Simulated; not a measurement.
# C₂H₈AlNO₂: one molecule under many settings

How do the results and run time of C₂H₈AlNO₂ respond when the settings are drawn wide?

Method: the settings change from run to run; program: unnamed code, Gaussian basis.

## 1. The molecule

The geometry comes from an earlier relaxation with PBE0-D4 in a triple-zeta def2 set; it is a stationary point, not always the lowest conformer.

SMILES `C[N](C)[Al]([OH])[OH]`, 14 atoms, charge 0, spin multiplicity 1.

Atoms are counted from 1 here; the program's logs count them from 0.

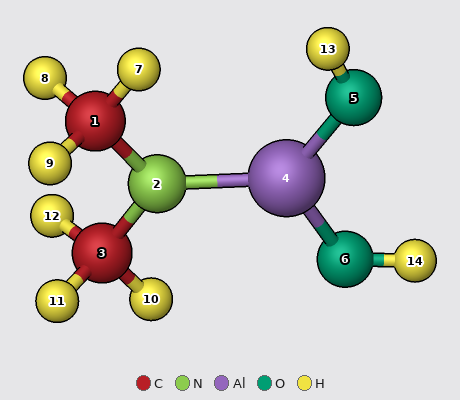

The geometry (carbon red, nitrogen green, aluminium purple, oxygen teal, hydrogen yellow); atoms are numbered from 1 in the order of the file.

## 2. B3LYP5/def2-mTZVPP

Options: high accuracy, the search for lower states set to full.

File in.yaml:

```yaml
crystal:
  periodic: [false, false, false]
  atoms:
    - {symbol: C, position_ang: [-1.636303, -0.044645, 0.241040]}
    - {symbol: N, position_ang: [-0.268990, -0.161900, -0.194350]}
    - {symbol: C, position_ang: [-0.138405, -0.930823, -1.409463]}
    - {symbol: Al, position_ang: [1.117557, 0.543172, 0.640393]}
    - {symbol: O, position_ang: [1.003375, 1.457425, 2.062589]}
    - {symbol: O, position_ang: [2.644888, 0.276012, -0.040398]}
    - {symbol: H, position_ang: [-1.708175, 0.539464, 1.162532]}
    - {symbol: H, position_ang: [-2.264254, 0.452284, -0.513320]}
    - {symbol: H, position_ang: [-2.087421, -1.028252, 0.439347]}
    - {symbol: H, position_ang: [0.908418, -1.001224, -1.711202]}
    - {symbol: H, position_ang: [-0.522523, -1.953731, -1.283316]}
    - {symbol: H, position_ang: [-0.698476, -0.474023, -2.238614]}
    - {symbol: H, position_ang: [0.195034, 1.671012, 2.521762]}
    - {symbol: H, position_ang: [3.442273, 0.626031, 0.351800]}
basis:
  gaussian: {orbitals: def2-mTZVPP}
hamiltonian: {xc: {name: B3LYP5}}
accuracy: high
scf: {lower_state_search: full}
output: {forces: true}
```

Launch:

```
dft run in.yaml --threads 4 --pin off --events-out ev --progress --plain --max-ram 11315MiB
```

The log of the run (excerpt; [...] marks lines left out):

```text
Functional definition: B3LYP5
  name "B3LYP5"
  cite "Stephens, Devlin, Chabalowski & Frisch, J. Phys. Chem. 98, 11623 (1994) doi:10.1021/j100096a001"
  cite "Becke, Phys. Rev. A 38, 3098 (1988) doi:10.1103/PhysRevA.38.3098"
  cite "Lee, Yang & Parr, Phys. Rev. B 37, 785 (1988) doi:10.1103/PhysRevB.37.785"
  cite "Vosko, Wilk & Nusair, Can. J. Phys. 58, 1200 (1980) doi:10.1139/p80-159"
[...]
3720 factors; integrals over basis functions are off by at most 2.0e-8 eV
[...]
mean field -14387.39879649 eV, -528.7271536417 hartree, gradient 4.8e-8 eV, S^2 0.000000; 0 other end points of the search recorded, 0 dependent functions left out
[...]
reference -14387.39884272 eV, -528.7271553406 hartree; 28, 28 occupied and 144, 144 virtual orbitals, 3720 factors
Total energy: -14387.39884272 eV, -528.7271553406 hartree
Atom 0 at    -1.636303    -0.044645     0.241040 Å, force    -0.356243     0.044332     0.134507 eV/Å
Atom 1 at    -0.268990    -0.161900    -0.194350 Å, force     0.148207     0.073326     0.086537 eV/Å
Atom 2 at    -0.138405    -0.930823    -1.409463 Å, force     0.048166    -0.203002    -0.322772 eV/Å
Atom 3 at     1.117557     0.543172     0.640393 Å, force    -0.124549    -0.057210    -0.066045 eV/Å
Atom 4 at     1.003375     1.457425     2.062589 Å, force     0.135392     0.129544     0.177104 eV/Å
Atom 5 at     2.644888     0.276012    -0.040398 Å, force     0.147671    -0.092909    -0.168608 eV/Å
Atom 6 at    -1.708175     0.539464     1.162532 Å, force    -0.019138     0.003349     0.007702 eV/Å
Atom 7 at    -2.264254     0.452284    -0.513320 Å, force    -0.014366     0.012389    -0.002170 eV/Å
Atom 8 at    -2.087421    -1.028252     0.439347 Å, force    -0.011859    -0.008913     0.011912 eV/Å
Atom 9 at     0.908418    -1.001224    -1.711202 Å, force     0.000585    -0.011360    -0.017710 eV/Å
Atom 10 at    -0.522523    -1.953731    -1.283316 Å, force     0.003921    -0.017724    -0.006297 eV/Å
Atom 11 at    -0.698476    -0.474023    -2.238614 Å, force     0.001642     0.001711    -0.018900 eV/Å
Atom 12 at     0.195034     1.671012     2.521762 Å, force    -0.164654     0.066783     0.130668 eV/Å
Atom 13 at     3.442273     0.626031     0.351800 Å, force     0.205224     0.059682     0.054073 eV/Å
Dipole moment:    -0.267455     0.038337     0.102059 e Å
```

Run time: 6.5 s. Hardware: 4 threads of Intel Xeon 6975P-C, shared host; peak memory 0.98 GiB.

Largest force 0.384 eV/Å, dipole 1.39 D.

## 3. r2SCANh/aug-pcseg-2

Options: atoms shaken by 0.08 Å, a grid of angular degree 23, a point charge of -1.00 e beside it, D3(BJ) with three-body dispersion.

File in.yaml:

```yaml
crystal:
  periodic: [false, false, false]
  atoms:
    - {symbol: C, position_ang: [-1.675729, -0.140630, 0.189217]}
    - {symbol: N, position_ang: [-0.351077, -0.116446, -0.189993]}
    - {symbol: C, position_ang: [-0.122127, -0.892767, -1.338361]}
    - {symbol: Al, position_ang: [0.929820, 0.444996, 0.617019]}
    - {symbol: O, position_ang: [1.068650, 1.304454, 2.140994]}
    - {symbol: O, position_ang: [2.740500, 0.258170, -0.129010]}
    - {symbol: H, position_ang: [-1.705094, 0.441425, 1.114070]}
    - {symbol: H, position_ang: [-2.248034, 0.365984, -0.468168]}
    - {symbol: H, position_ang: [-2.098387, -1.075141, 0.336842]}
    - {symbol: H, position_ang: [0.820678, -0.987150, -1.709625]}
    - {symbol: H, position_ang: [-0.628357, -2.077596, -1.217375]}
    - {symbol: H, position_ang: [-0.730136, -0.452013, -2.215166]}
    - {symbol: H, position_ang: [0.185785, 1.658771, 2.560688]}
    - {symbol: H, position_ang: [3.498442, 0.771951, 0.400728]}
basis:
  gaussian: {orbitals: aug-pcseg-2, final_grid: {core_spheres: 8, valence_spheres: 7, degree: 23}, point_charges: [{charge: -1.00, position_ang: [7.733, -0.564, 0.817]}]}
hamiltonian: {xc: {name: r2SCANh}, dispersion: d3bjatm}
output: {forces: true}
```

Same command.

The log of the run (excerpt; [...] marks lines left out):

```text
Functional definition: r2SCANh
  name "r2SCANh"
  cite "Bursch, Neugebauer, Ehlert & Grimme, J. Chem. Phys. 156, 134105 (2022) doi:10.1063/5.0086040"
  cite "Furness, Kaplan, Ning, Perdew & Sun, J. Phys. Chem. Lett. 11, 8208 (2020) doi:10.1021/acs.jpclett.0c02405"
  cite "Furness, Kaplan, Ning, Perdew & Sun, J. Phys. Chem. Lett. 11, 9248 (2020) doi:10.1021/acs.jpclett.0c03077"
  parent r2scan
[...]
1786 factors; their error is unknown
[...]
mean field -14384.95967940 eV, -528.6375177419 hartree, gradient 2.1e-5 eV, S^2 0.000000; 0 other end points of the search recorded, 0 dependent functions left out
[...]
reference -14384.95970655 eV, -528.6375187399 hartree; 28, 28 occupied and 436, 436 virtual orbitals, 1786 factors
Total energy: -14385.04401680 eV, -528.6406170842 hartree
Atom 0 at    -1.675729    -0.140630     0.189217 Å, force     0.650043     1.573457     3.037818 eV/Å
[...]
Atom 4 at     1.068650     1.304454     2.140994 Å, force    -3.565892     0.619467     0.333630 eV/Å
Atom 5 at     2.740500     0.258170    -0.129010 Å, force    -1.138237     1.944636     2.757638 eV/Å
Atom 6 at    -1.705094     0.441425     1.114070 Å, force    -0.686304    -0.228175     0.258615 eV/Å
Atom 7 at    -2.248034     0.365984    -0.468168 Å, force    -2.245645     1.695159    -2.474726 eV/Å
Atom 8 at    -2.098387    -1.075141     0.336842 Å, force    -0.588376    -2.160595     0.401009 eV/Å
Atom 9 at     0.820678    -0.987150    -1.709625 Å, force     2.924394    -0.179321    -0.373551 eV/Å
Atom 10 at    -0.628357    -2.077596    -1.217375 Å, force     1.506282     3.080062    -0.235576 eV/Å
Atom 11 at    -0.730136    -0.452013    -2.215166 Å, force     0.630228    -0.692720     0.992429 eV/Å
Atom 12 at     0.185785     1.658771     2.560688 Å, force     2.904811    -1.147128    -1.260550 eV/Å
Atom 13 at     3.498442     0.771951     0.400728 Å, force    -2.801811    -1.908325    -1.719090 eV/Å
Dipole moment:    -0.485216     0.044694     0.096671 e Å
```

Run time: 10 s. Hardware: 4 threads of Intel Xeon 6975P-C, shared host; peak memory 2.5 GiB.

Largest force 9.589 eV/Å, dipole 2.39 D.

## 4. MP2/6-31G*

Set apart from the defaults: charge +1, multiplicity 2, atoms shaken by 0.15 Å, a grid of angular degree 23, the search for lower states set to light.

File in.yaml:

```yaml
crystal:
  periodic: [false, false, false]
  atoms:
    - {symbol: C, position_ang: [-1.736166, 0.257881, 0.070823]}
    - {symbol: N, position_ang: [-0.013840, -0.104388, -0.141607]}
    - {symbol: C, position_ang: [-0.220225, -1.061202, -1.522511]}
    - {symbol: Al, position_ang: [1.267490, 0.420768, 0.658017]}
    - {symbol: O, position_ang: [0.828980, 1.431850, 2.119486]}
    - {symbol: O, position_ang: [2.417400, 0.289148, 0.009860]}
    - {symbol: H, position_ang: [-1.727033, 0.706835, 1.227462]}
    - {symbol: H, position_ang: [-2.185536, 0.636875, -0.555116]}
    - {symbol: H, position_ang: [-1.967478, -1.118684, 0.571870]}
    - {symbol: H, position_ang: [0.834931, -0.852362, -1.751495]}
    - {symbol: H, position_ang: [-0.510955, -1.819723, -1.354004]}
    - {symbol: H, position_ang: [-0.729740, -0.479484, -1.956878]}
    - {symbol: H, position_ang: [0.259147, 1.786733, 2.395591]}
    - {symbol: H, position_ang: [3.519675, 0.929491, 0.439740]}
basis:
  gaussian: {orbitals: "6-31G*", final_grid: {core_spheres: 8, valence_spheres: 7, degree: 23}}
total_charge: 1
magnetization: {spin_polarized: true, initial_magnetization: 1}
hamiltonian: {xc: {name: HF}}
correlation: {method: mp2}
scf: {lower_state_search: light}
output: {forces: true}
```

The command is unchanged.

The log of the run (excerpt; [...] marks lines left out):

```text
Functional definition: HF
  name "HF"
  cite "Fock, Z. Phys. 61, 126 (1930) doi:10.1007/BF01340294"
  parent pbe
[...]
1103 factors; integrals over basis functions are off by at most 7.2e-4 eV
[...]
mean field -14303.44107988 eV, -525.6417644651 hartree, gradient 2.5e-6 eV, S^2 0.800900; 3 other end points of the search recorded, 0 dependent functions left out
10 core orbitals not correlated: weight in the atoms' cores, before any rotation towards them, 0.998 or more for the frozen orbitals, at most 0.001 for the correlated occupied ones
reference -14303.44107988 eV, -525.6417644651 hartree; 18, 17 occupied and 82, 83 virtual orbitals, 1103 factors
second order -21.85770372 eV of doubles, -0.00000000 eV of singles
[...]
Total energy: -14325.29878361 eV, -526.4450202613 hartree
Atom 0 at    -1.736166     0.257881     0.070823 Å, force    12.520968   -11.821750    20.258300 eV/Å
[...]
Atom 4 at     0.828980     1.431850     2.119486 Å, force    25.607025   -17.341578   -14.544994 eV/Å
Atom 5 at     2.417400     0.289148     0.009860 Å, force    31.566343     0.160565   -12.243347 eV/Å
Atom 6 at    -1.727033     0.706835     1.227462 Å, force    -0.290074    -0.407217    -3.783261 eV/Å
Atom 7 at    -2.185536     0.636875    -0.555116 Å, force    -8.343610     7.141210   -12.922562 eV/Å
Atom 8 at    -1.967478    -1.118684     0.571870 Å, force     0.173427     4.427401    -2.386426 eV/Å
Atom 9 at     0.834931    -0.852362    -1.751495 Å, force    -0.389910    -1.597675    -1.248472 eV/Å
Atom 10 at    -0.510955    -1.819723    -1.354004 Å, force    -6.812314   -19.006247     4.545788 eV/Å
Atom 11 at    -0.729740    -0.479484    -1.956878 Å, force    -7.841466     7.905084    -7.023375 eV/Å
Atom 12 at     0.259147     1.786733     2.395591 Å, force   -24.645756    15.326569    11.970606 eV/Å
Atom 13 at     3.519675     0.929491     0.439740 Å, force    -4.613450    -3.092981    -2.303972 eV/Å
Dipole moment:    -0.499576    -0.300769    -0.437655 e Å
```

Wall time 3.2 s (4 threads of Intel Xeon 6975P-C, shared host); peak memory 0.38 GiB.

Largest force 34.176 eV/Å, ⟨S²⟩ 0.801.

## 5. PBE0/cc-pVTZ

Set apart from the defaults: atoms shaken by 0.03 Å, a point charge of 0.50 e beside it, D3(BJ) with three-body dispersion, the search for lower states set to full.

File in.yaml:

```yaml
crystal:
  periodic: [false, false, false]
  atoms:
    - {symbol: C, position_ang: [-1.605871, -0.048229, 0.221964]}
    - {symbol: N, position_ang: [-0.282801, -0.156666, -0.225519]}
    - {symbol: C, position_ang: [-0.144771, -0.936575, -1.388359]}
    - {symbol: Al, position_ang: [1.115393, 0.545594, 0.585157]}
    - {symbol: O, position_ang: [0.975838, 1.491710, 2.042812]}
    - {symbol: O, position_ang: [2.601943, 0.274483, -0.044120]}
    - {symbol: H, position_ang: [-1.744851, 0.527198, 1.177287]}
    - {symbol: H, position_ang: [-2.300679, 0.502867, -0.529832]}
    - {symbol: H, position_ang: [-2.063601, -0.992210, 0.397137]}
    - {symbol: H, position_ang: [0.919367, -0.989349, -1.689143]}
    - {symbol: H, position_ang: [-0.545127, -1.979348, -1.331595]}
    - {symbol: H, position_ang: [-0.729528, -0.481587, -2.242733]}
    - {symbol: H, position_ang: [0.195781, 1.638799, 2.492866]}
    - {symbol: H, position_ang: [3.474881, 0.631102, 0.351213]}
basis:
  gaussian: {orbitals: cc-pVTZ, point_charges: [{charge: 0.50, position_ang: [6.986, -0.993, -0.936]}]}
hamiltonian: {xc: {name: PBE0}, dispersion: d3bjatm}
scf: {lower_state_search: full}
```

The command is unchanged.

The log of the run:

```text
Functional definition: PBE0
  name "PBE0"
  cite "Adamo & Barone, J. Chem. Phys. 110, 6158 (1999) doi:10.1063/1.478522"
  cite "Perdew, Burke & Ernzerhof, Phys. Rev. Lett. 77, 3865 (1996) doi:10.1103/PhysRevLett.77.3865"
  parent pbe
  parameter a = 0.25
  parameter kappa = 0.804
  parameter beta = 0.06672455060314922
  exchange = (1 - a)*pbe_x(kappa = kappa, mu = beta*pi^2/3) + a*exact_x
  correlation = pbe_c(beta = beta)
1623 factors; their error is unknown
mean field evaluation 1: about -14362.8457 eV, gradient 9.8e1 eV
mean field evaluation 2: about -14338.6941 eV, gradient 1.5e2 eV
mean field evaluation 4: about -14380.0301 eV, gradient 5.7e0 eV
mean field evaluation 8: about -14380.0886 eV, gradient 1.7e-1 eV
mean field evaluation 16: about -14380.0958 eV, gradient 1.0e-4 eV
mean field -14380.09578139 eV, -528.4587727870 hartree, gradient 3.3e-5 eV, S^2 0.000000; 0 other end points of the search recorded, 0 dependent functions left out
reference -14380.09582110 eV, -528.4587742465 hartree; 28, 28 occupied and 268, 268 virtual orbitals, 1623 factors
Total energy: -14380.33859772 eV, -528.4676961226 hartree
```

Run time: 2.1 s. Hardware: 4 threads of Intel Xeon 6975P-C, shared host; peak memory 0.67 GiB.

## 6. wB97X-V/def2-SVPD

Options: coordinates scaled by 0.96, relativity set to none.

File in.yaml:

```yaml
crystal:
  periodic: [false, false, false]
  atoms:
    - {symbol: C, position_ang: [-1.570850, -0.042860, 0.231398]}
    - {symbol: N, position_ang: [-0.258230, -0.155424, -0.186576]}
    - {symbol: C, position_ang: [-0.132868, -0.893590, -1.353085]}
    - {symbol: Al, position_ang: [1.072855, 0.521445, 0.614778]}
    - {symbol: O, position_ang: [0.963240, 1.399128, 1.980086]}
    - {symbol: O, position_ang: [2.539092, 0.264971, -0.038782]}
    - {symbol: H, position_ang: [-1.639848, 0.517886, 1.116031]}
    - {symbol: H, position_ang: [-2.173684, 0.434192, -0.492787]}
    - {symbol: H, position_ang: [-2.003925, -0.987122, 0.421773]}
    - {symbol: H, position_ang: [0.872081, -0.961175, -1.642754]}
    - {symbol: H, position_ang: [-0.501622, -1.875582, -1.231984]}
    - {symbol: H, position_ang: [-0.670537, -0.455062, -2.149070]}
    - {symbol: H, position_ang: [0.187233, 1.604172, 2.420892]}
    - {symbol: H, position_ang: [3.304582, 0.600989, 0.337728]}
basis:
  gaussian: {orbitals: def2-SVPD}
hamiltonian: {xc: {name: wB97X-V}, pseudopotentials: {relativity: none}}
output: {forces: true}
```

The command is unchanged.

The log of the run (excerpt; [...] marks lines left out):

```text
Functional definition: wB97X-V
  name "wB97X-V"
  cite "Mardirossian & Head-Gordon, Phys. Chem. Chem. Phys. 16, 9904 (2014) doi:10.1039/C3CP54374A"
  cite "Becke, J. Chem. Phys. 107, 8554 (1997) doi:10.1063/1.475007"
  cite "Vydrov & Van Voorhis, J. Chem. Phys. 133, 244103 (2010) doi:10.1063/1.3521275"
[...]
      + integral(e_c_pw_opposite_spin*poly(b97_u_opposite, cos0, cos1)) + vv10(b, c)
1633 factors; their error is unknown
660 factors; integrals over basis functions are off by at most 6.3e-6 eV
[...]
mean field -14377.57200233 eV, -528.3660256175 hartree, gradient 1.1e-5 eV, S^2 0.000000; 0 other end points of the search recorded, 0 dependent functions left out
[...]
reference -14377.57199970 eV, -528.3660255206 hartree; 28, 28 occupied and 166, 166 virtual orbitals, 1633 factors
Total energy: -14377.57199970 eV, -528.3660255206 hartree
[...]
Atom 4 at     0.963240     1.399128     1.980086 Å, force     1.712478     0.963935     1.201058 eV/Å
Atom 5 at     2.539092     0.264971    -0.038782 Å, force     0.640252    -1.249649    -2.025782 eV/Å
Atom 6 at    -1.639848     0.517886     1.116031 Å, force    -0.272737     1.083112     1.733335 eV/Å
Atom 7 at    -2.173684     0.434192    -0.492787 Å, force    -1.220606     0.900834    -1.341250 eV/Å
Atom 8 at    -2.003925    -0.987122     0.421773 Å, force    -0.901361    -1.772487     0.379970 eV/Å
Atom 9 at     0.872081    -0.961175    -1.642754 Å, force     1.936228    -0.205615    -0.674442 eV/Å
Atom 10 at    -0.501622    -1.875582    -1.231984 Å, force    -0.690190    -1.896229     0.155703 eV/Å
Atom 11 at    -0.670537    -0.455062    -2.149070 Å, force    -1.008409     0.779504    -1.571785 eV/Å
Atom 12 at     0.187233     1.604172     2.420892 Å, force    -2.111981     0.745516     1.490469 eV/Å
Atom 13 at     3.304582     0.600989     0.337728 Å, force     2.348404     0.841039     0.866021 eV/Å
Dipole moment:    -0.253976     0.054456     0.124304 e Å
```

Wall time 5.5 s (4 threads of Intel Xeon 6975P-C, shared host); peak memory 0.81 GiB.

Largest force 2.690 eV/Å, dipole 1.38 D.

## 7. PBEsol/def2-SVP

Set apart from the defaults: D3(BJ) dispersion, the search for lower states set to full.

File in.yaml:

```yaml
crystal:
  periodic: [false, false, false]
  atoms:
    - {symbol: C, position_ang: [-1.636303, -0.044645, 0.241040]}
    - {symbol: N, position_ang: [-0.268990, -0.161900, -0.194350]}
    - {symbol: C, position_ang: [-0.138405, -0.930823, -1.409463]}
    - {symbol: Al, position_ang: [1.117557, 0.543172, 0.640393]}
    - {symbol: O, position_ang: [1.003375, 1.457425, 2.062589]}
    - {symbol: O, position_ang: [2.644888, 0.276012, -0.040398]}
    - {symbol: H, position_ang: [-1.708175, 0.539464, 1.162532]}
    - {symbol: H, position_ang: [-2.264254, 0.452284, -0.513320]}
    - {symbol: H, position_ang: [-2.087421, -1.028252, 0.439347]}
    - {symbol: H, position_ang: [0.908418, -1.001224, -1.711202]}
    - {symbol: H, position_ang: [-0.522523, -1.953731, -1.283316]}
    - {symbol: H, position_ang: [-0.698476, -0.474023, -2.238614]}
    - {symbol: H, position_ang: [0.195034, 1.671012, 2.521762]}
    - {symbol: H, position_ang: [3.442273, 0.626031, 0.351800]}
basis:
  gaussian: {orbitals: def2-SVP}
hamiltonian: {xc: {name: PBEsol}, dispersion: d3bj}
scf: {lower_state_search: full}
output: {forces: true}
```

The command is unchanged.

The log of the run (excerpt; [...] marks lines left out):

```text
Functional definition: PBEsol
  name "PBEsol"
  cite "Perdew et al., Phys. Rev. Lett. 100, 136406 (2008) doi:10.1103/PhysRevLett.100.136406"
  cite "Perdew, Burke & Ernzerhof, Phys. Rev. Lett. 77, 3865 (1996) doi:10.1103/PhysRevLett.77.3865"
  parent pbesol
[...]
1431 factors; their error is unknown
[...]
mean field -14325.93133655 eV, -526.4682661531 hartree, gradient 2.5e-5 eV, S^2 0.000000; 0 other end points of the search recorded, 0 dependent functions left out
[...]
reference -14325.93137492 eV, -526.4682675634 hartree; 28, 28 occupied and 100, 100 virtual orbitals, 1431 factors
Total energy: -14326.04413962 eV, -526.4724115897 hartree
Atom 0 at    -1.636303    -0.044645     0.241040 Å, force     0.659375    -0.024771    -0.161200 eV/Å
Atom 1 at    -0.268990    -0.161900    -0.194350 Å, force    -0.292634    -0.157556    -0.189034 eV/Å
[...]
Atom 4 at     1.003375     1.457425     2.062589 Å, force     0.584474     0.049363    -0.017821 eV/Å
Atom 5 at     2.644888     0.276012    -0.040398 Å, force    -0.262780    -0.356281    -0.497631 eV/Å
Atom 6 at    -1.708175     0.539464     1.162532 Å, force    -0.048102     0.343264     0.541501 eV/Å
Atom 7 at    -2.264254     0.452284    -0.513320 Å, force    -0.413371     0.284007    -0.424150 eV/Å
Atom 8 at    -2.087421    -1.028252     0.439347 Å, force    -0.311808    -0.564594     0.122398 eV/Å
Atom 9 at     0.908418    -1.001224    -1.711202 Å, force     0.629071    -0.044813    -0.185112 eV/Å
Atom 10 at    -0.522523    -1.953731    -1.283316 Å, force    -0.224296    -0.611608     0.032573 eV/Å
Atom 11 at    -0.698476    -0.474023    -2.238614 Å, force    -0.324927     0.234863    -0.514111 eV/Å
Atom 12 at     0.195034     1.671012     2.521762 Å, force    -0.667769     0.203395     0.421291 eV/Å
Atom 13 at     3.442273     0.626031     0.351800 Å, force     0.668734     0.270498     0.293277 eV/Å
Dipole moment:    -0.220099     0.071165     0.143626 e Å
```

It took 0.95 s on 4 threads of Intel Xeon 6975P-C, shared host.

Largest force 0.815 eV/Å, dipole 1.31 D.

(Part 1 of 2 ends here.)
